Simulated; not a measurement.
# Charge state 0 of C_Li in LiF (Fm-3m), part 2 of 2

Aim: the structure, spin and electronic states of C_Li in LiF (Fm-3m) with charge 0. The model is a cell of 54 host atoms with 1 Li taken out and 1 C put in.

Plane-wave PAW DFT, PBEsol; relaxation and single points of a defect supercell.

So far: Starting point; Relaxation, PBEsol.

## (2) Relaxation, PBEsol (continued)

Level of this step: plane-wave PAW DFT, PBEsol; relaxation of all atoms of a defect supercell; PAW set soft_1.

Relaxation path (22 of 27):

```csv
step,energy less that of the first step (eV),largest force component (eV/Å)
1,0.0000,2.6222
2,-0.8443,1.2949
3,-1.1916,0.4843
5,-1.2897,0.0787
6,-1.2931,0.0930
7,-1.2959,0.1300
8,-1.3005,0.1928
10,-1.3890,0.4481
11,-1.4448,1.1542
12,-1.5292,0.2590
13,-1.5555,0.1994
15,-1.6146,0.0900
16,-1.6144,0.1032
17,-1.6171,0.0137
18,-1.6172,0.0205
20,-1.6173,0.0074
21,-1.6173,0.0073
22,-1.6174,0.0199
23,-1.6176,0.0640
25,-1.6088,0.2457
26,-1.6208,0.0221
27,-1.6210,0.0048
```

Relaxation steps 16, 25 were tried and not accepted.

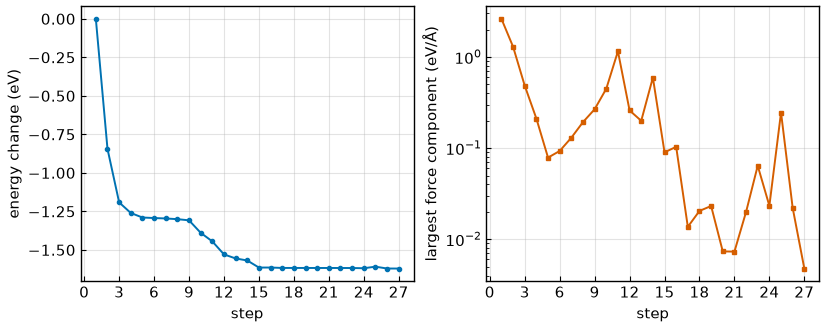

Energy and largest force along the relaxation.

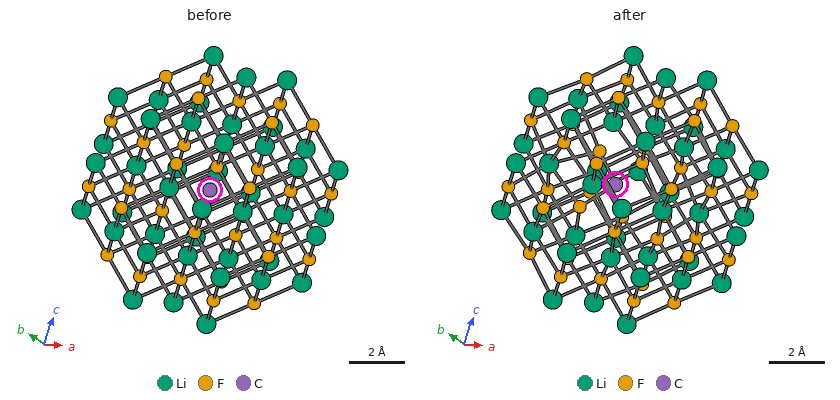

Before and after: the atoms that start within 5 Å of the centre. C51, which moves most, is ringed if it is among them.

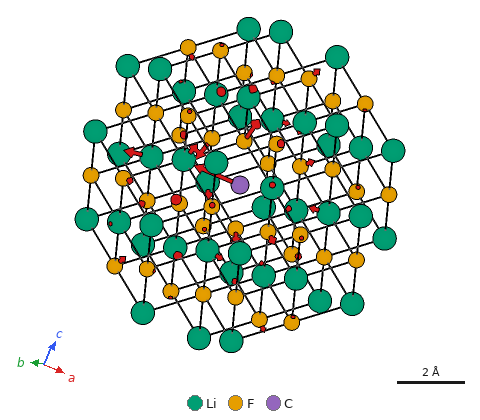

Displacements in the relaxation from the typed sites near the centre, exaggerated, the mean shift taken out; the longest in the cell stands for 0.58 Å.

The atoms that moved most (Å, from the sites as typed, ahead of the random displacement, the mean shift of all atoms taken out):

```csv
atom,dx,dy,dz,length
C51,0.361,-0.432,-0.145,0.581
F28,-0.088,0.117,-0.422,0.447
F32,0.234,0.062,0.179,0.301
F50,-0.013,0.017,0.283,0.284
F34,-0.114,-0.229,0.120,0.282
Li21,0.195,-0.192,0.036,0.276
Li33,-0.002,0.113,-0.151,0.189
Li35,-0.098,0.008,-0.149,0.178
```

The largest force component ends at 0.0048 eV/Å, within the tolerance of 0.02 eV/Å. The energy fell by 1.62 eV, counted from the randomly displaced start.

Neighbours of C51 at the end:

```csv
atom,distance (Å)
F32,1.550
F34,1.565
F28,2.388
F50,2.500
Li33,2.509
Li21,2.553
F44,2.560
Li35,2.570
F46,2.602
```

Among the atoms that came to bonding distance: F32–C51 1.55 Å (from 2.00); F34–C51 1.56 Å (from 2.00).

## (3) Levels and charges at this geometry

Defect states can disperse in a cell of this size, so the energy is taken again at a 2×2×2 shifted mesh, on the relaxed structure. This run also reports how far each state near the gap is spread, and the spin density at the nuclei.

The sampling is now a 2×2×2 shifted mesh.

q0_M1.point/input.yaml

```yaml
crystal:
  checkpoint: "../q0_M1.relax.run"
  host: checkpoint
basis:
  ecutwfc: 420
  xc_grid: 2
hamiltonian:
  xc: pbesol
  pseudopotentials: { kind: paw, paw: { folder: soft_1 }, xc_functional: pbe }
kpoints:
  mp_grid: { grid: [2, 2, 2], shift: [0.5, 0.5, 0.5] }
magnetization:
  spin_polarized: true
  initial_magnetization: 1
  spin_locking: { lock_magnetization: hard }
scf:
  occupations: { method: fermi_dirac, width: 0.01 }
  max_iter: 60
output:
  forces: true
  eigenvalues: true
  charged_corrections:
    epsilon: 2.09
    static_epsilon: 9.46
    defect_position: [0.666667, 0.666667, 0.333333]
  eigenstates: { localisation: true }
  populations: true
  efg: {}
checkpoint:
  read: "../q0_M1.relax.run"
  write: "../q0_M1.point.run"
  compress: false
  write_wavefunctions: false
  write_every: 100000
```

The run is started by

```console
> dft run input.yaml --threads 4 --pin off --max-ram 7536MiB --backend cpu --events-out ev --progress --plain --runs-dir out
```

Numbers of over 12 decimals in the logs are rounded to 6 here.

Log:

```text
[...]
crystal.checkpoint: the structure is that of <dir>, a `relax` run, at its step 27: its result, under pbesol at a charge of 0 e; 54 atoms read, 0 with a starting moment; crystal.structure_sha256 for this input is
[...]
Crystal: 54 atoms, lattice volume = 434.138 Å³
Basis set: ecut = 420 eV, 8441 PW (Γ), exchange–correlation on 120×120×120 points (8 copies of the dense FFT grid, shifted against one another)
Bands: 190, of which v1, the nominal top of the filled ones, is band 136 counted from 1 (135 counted from 0)
Symmetry: 1 space group operations
[...]
k-points: 4 of 8 (time reversal used)
[...]
Stability of the state it starts from, as read at its close in the collinear treatment: not read negative (Ritz values of 1 − χ₀K, real part plus size of imaginary part, from 0.88 to 1.1, by its mixing steps under no symmetry); [...]
Starting moments: Σ|m| = 1 μB on 54 of 54 sites; this step starts from the density that it was given
[...]
iter 1 solved again at ethr=7.48e-7 eV; its pass at ethr=3.10e-3 eV (dr2=2.03e-3 eV) is discarded
[...]
SCF iter   6: F=-27209.787332 eV  HF=-27209.787332 eV  |F-HF|=9.79e-9  |Δ(HF+E_count)|=   7.39e-9  Δρ=1.79e-6 (↑1.70e-6 ↓1.79e-6)  dr2=3.38e-8  dr2_m=4.13e-10  M=1.000 μB ∫|m|=1.061 μB  ethr=3.69e-11  ⟨swp⟩=11.9  Hψ=6935  notcnv=0
SCF 1 converged in 6 iterations: F = -27209.787332 eV  dr2 = 3.38e-8
[...]
SCF converged after 6 iterations
[...]
Magnetization: 1.0000 μB (136.0000 up, 135.0000 down)
Absolute magnetization: 1.0629 μB (∫|ρ↑−ρ↓|, with the PAW one-centre terms)
[...]
Per-site moments (μB) at R_I (Å): [(0.000707853, 0.742141), (-5.097996161310806e-5, 0.755933), (2.7607419838431048e-5, 0.822824), [... 51 left out ...]
Free energy (F): -27209.787332 eV
[...]
Internal energy: -27209.787332 eV  (E = F + TS)
E sigma→0 (E₀):  -27209.787332 eV
Fermi energy:    6.530872 (↑ 7.257184, ↓ 5.405153) eV
[...]
--- Forces (eV/Å), atoms counted from 1 ---
  atom   1  Li    -0.00025858    -0.00041504    -0.00063571
  atom   2  F      0.00152819     0.00178082     0.00118219
  [... 6 atoms left out ...]
  atom   9  Li     0.00147886    -0.00104726     0.00060103
  [... 3 atoms left out ...]
  atom  13  Li     0.00163495    -0.00083280    -0.00260136
  [... 1 atom left out ...]
  atom  15  Li     0.00125574     0.00441263     0.00252464
  [... 12 atoms left out ...]
  atom  28  F     -0.00069837    -0.01804698    -0.00497557
  [... 3 atoms left out ...]
  atom  32  F     -0.01152721    -0.03954603    -0.02144551
  [... 1 atom left out ...]
  atom  34  F      0.04317729     0.00991288     0.02008091
  [... 9 atoms left out ...]
  atom  44  F      0.00152028     0.00129516     0.00359535
  [... 1 atom left out ...]
  atom  46  F     -0.00099135    -0.00478281     0.00056828
  [... 3 atoms left out ...]
  atom  50  F     -0.00066557    -0.00489802    -0.00731430
  atom  51  C     -0.03024357     0.04185555     0.00219806
  [... 3 atoms left out ...]
  max |Σ_I F_I| component: 4.09e-5 eV/Å
--- PAW observables at the nuclei: V_zz in 10²¹ V/m², potentials from the cell's mean, atoms counted from 1 ---
  [... 16 lines on atoms farther from the defect left out ...]
  atom   9  Li V_zz =    -0.055668   η = 0.1706   by run symmetry: allowed
            electrostatic potential = -166.768623 V   contact ρ = 92.999383 e/Å³   contact ρ_s (e/Å³): all electrons -0.000134, valence -0.000133
  [... 6 lines on atoms farther from the defect left out ...]
  atom  13  Li V_zz =    -0.045006   η = 0.3159   by run symmetry: allowed
[...]
atom  15  Li V_zz =    -0.042024   η = 0.4168   by run symmetry: allowed
[...]
atom  28  F  V_zz =    -3.527695   η = 0.0213   by run symmetry: allowed
[...]
atom  32  F  V_zz =   +15.692404   η = 0.1040   by run symmetry: allowed
[...]
atom  34  F  V_zz =   +15.657742   η = 0.0907   by run symmetry: allowed
[...]
atom  44  F  V_zz =    -2.349084   η = 0.2084   by run symmetry: allowed
[...]
atom  46  F  V_zz =    -2.228649   η = 0.1708   by run symmetry: allowed
[...]
atom  50  F  V_zz =    -2.468661   η = 0.1107   by run symmetry: allowed
[...]
atom  51  C  V_zz =    -8.597449   η = 0.3814   by run symmetry: allowed
[...]
--- Band table (eV; the first three rows and the last of 8) ---
[...]
[... further k-points left out ...]
--- Löwdin populations: 54 sites ---
  site symbol       q [e]    m [muB]
     0     Li      2.2220     0.0009
     1      F      7.7221    -0.0001
  [... 6 atoms left out ...]
     8     Li      2.2205    -0.0003
  [... 3 atoms left out ...]
    12     Li      2.2228     0.0003
  [... 1 atom left out ...]
    14     Li      2.2225     0.0003
  [... 12 atoms left out ...]
    27      F      7.7089     0.0274
  [... 3 atoms left out ...]
    31      F      7.3541     0.0288
  [... 1 atom left out ...]
    33      F      7.3627     0.0261
  [... 9 atoms left out ...]
    43      F      7.7171     0.0015
  [... 1 atom left out ...]
    45      F      7.7188     0.0016
  [... 3 atoms left out ...]
    49      F      7.7130     0.0235
    50      C      3.9430     0.8781
  [... 3 atoms left out ...]
  spilling = 0.005822 (of n_electrons = 271.000000)
```

It took 55 s on 4 threads of Arm Neoverse V1, shared host; peak memory 1.9 GiB; 3.5 min of CPU time.

Under PBEsol at a 2×2×2 shifted mesh the largest force component on this structure is 0.04 eV/Å.

States next to the filling edge at the first k-point, on the run's own zero (eigenstates.tsv). The participation number counts the atoms that a state is spread over, of 54; bands count from 0.

```csv
spin,band,energy (eV),occupation,participation,largest share on,share
down,129,1.045,1.00,16.7,F28,0.14
down,130,1.078,1.00,14.7,F50,0.15
down,131,1.149,1.00,9.9,F28,0.24
down,132,1.190,1.00,10.7,F46,0.20
down,133,1.218,1.00,6.8,F28,0.25
down,134,3.204,1.00,3.5,C51,0.50
down,135,7.522,0.00,2.1,C51,0.68
down,136,9.381,0.00,3.9,C51,0.48
down,137,9.695,0.00,3.8,C51,0.47
down,138,10.646,0.00,47.9,C51,0.06
down,139,11.550,0.00,48.5,F26,0.03
up,130,1.064,1.00,14.1,F50,0.16
up,131,1.120,1.00,10.5,F28,0.22
up,132,1.173,1.00,11.0,F46,0.21
up,133,1.205,1.00,7.1,F28,0.23
up,134,2.653,1.00,4.2,C51,0.43
up,135,5.510,1.00,2.1,C51,0.69
up,136,8.971,0.00,3.3,C51,0.51
up,137,9.164,0.00,3.1,C51,0.52
up,138,10.588,0.00,50.8,C51,0.03
up,139,11.537,0.00,48.6,F26,0.03
up,140,11.813,0.00,41.3,F30,0.06
```

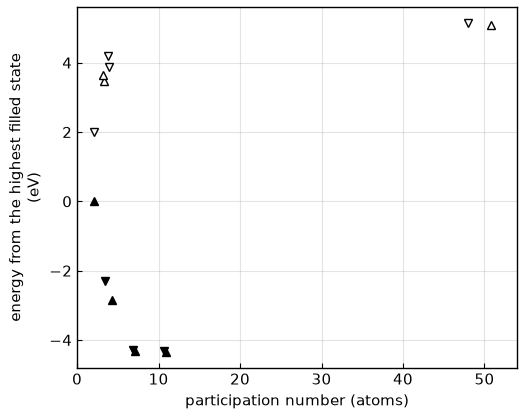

States next to the filling edge at the first k-point: energy against spread. Filled marks are occupied, open marks empty; triangles up and down are the spins.

Under PBEsol at the first k-point of a 2×2×2 shifted mesh, the highest filled state is spin up, spread over 2 of 54 atoms, and the lowest empty one, 2.01 eV above it, is spin down, spread over 2 of 54 atoms.

Valence electrons by atom (Löwdin), nearest atoms first, with the excess over far atoms of the same element, which can also hold differences between inequivalent host sites (the log counts sites from 0):

```csv
atom,distance from the centre (Å),electrons,excess
C51,0.58,3.943,-
F34,1.90,7.363,-0.358
F32,1.96,7.354,-0.367
F46,2.15,7.719,-0.002
F44,2.16,7.717,-0.004
F50,2.29,7.713,-0.008
F28,2.43,7.709,-0.012
Li9,2.68,2.221,0.000
```

The largest moments in the atoms' spheres: C51 0.40, F32 0.03, F34 0.03, F28 0.03, F50 0.03, F16 0.00 μB.

Isotropic hyperfine couplings from the contact spin densities (Fermi contact term with core polarisation, no dipolar part), the largest:

```csv
atom,isotope,distance from the centre (Å),contact spin density (e/Å³),A (MHz)
F28,19F,2.43,0.409,255.0
F50,19F,2.29,0.404,252.0
C51,13C,0.58,0.490,81.6
F32,19F,1.96,0.0735,45.8
F34,19F,1.90,0.0655,40.9
F16,19F,3.45,0.0428,26.7
F24,19F,4.36,0.0105,6.5
F22,19F,4.35,0.00816,5.1
F46,19F,2.15,0.00606,3.8
Li33,7Li,2.86,0.0139,3.6
```

From the caveats of place-levels on the PBEsol run of this state at a 2×2×2 shifted mesh, each cut to its opening words:

- charge 0 (1 μB): its alignment with the host at atomic sites is doubtful: the cell is too small to show whether the defect's potential has decayed: take a larger one
- charge 0 (1 μB): the far atoms show a dipole or second moment of the defect's charge, for which the correction takes or leaves out 0.078 eV: further moments aren't read, and [...]

## (4) Results

- charge: 0
- total moment: 1.00 μB, locked in the input
- energy gained in the first finished relaxation of this state as set up: 1.62 eV, from the randomly displaced start
- largest displacement from the ideal sites: 0.58 Å
- neighbours of C51: F 1.55, F 1.56, F 2.39, F 2.50, Li 2.51, Li 2.55, F 2.56, Li 2.57, F 2.60 Å
- move of C51 off its site: 0.58 Å
- highest filled state at the first k-point: spin up, spread over 2 of 54 atoms
- lowest empty state at the first k-point: 2.01 eV above it, spin down, spread over 2 of 54 atoms
- largest contact hyperfine coupling: 255 MHz (19F, F28)

In words: At charge 0 the cell relaxes by 1.62 eV from its start (a figure that depends in part on that start) in its first finished relaxation; after the last one (PBEsol) atoms stand up to 0.58 Å from the ideal sites; at the first k-point the highest filled state is spread over 2 of 54 atoms and the lowest empty one lies 2.01 eV above it. place-levels (PBEsol) holds charge 0 at 1 μB, and puts (+1/0) at 4.52 eV and (0/−1) at 4.95 eV above the valence top, with a gap of 9.06 eV. The energy fell by 1.621 eV from the randomly displaced start; against the sites as typed, C51 ends farthest off, by 0.58 Å, once the mean shift is taken out. Keep in mind: the images are only 8.5 Å apart; PBEsol makes the gap too small and tends to spread out bound carriers.

[Logs are printed without paths, hosts, clocks, repeated set-up lines and the standing remarks that a program may print on its own settings, such as how far it seeks lower states.]

[Hosts, paths, dates, database ids (printed as entryN), source tags and the programs' standing remarks are cut or masked in the printed files.]

[A defect's name tells the site on which it was built; relaxed atoms can leave that site.]

[For some hosts the program warned that the k-mesh of the response run may be too coarse for force constants and the static dielectric constant; such warnings are not shown here.]
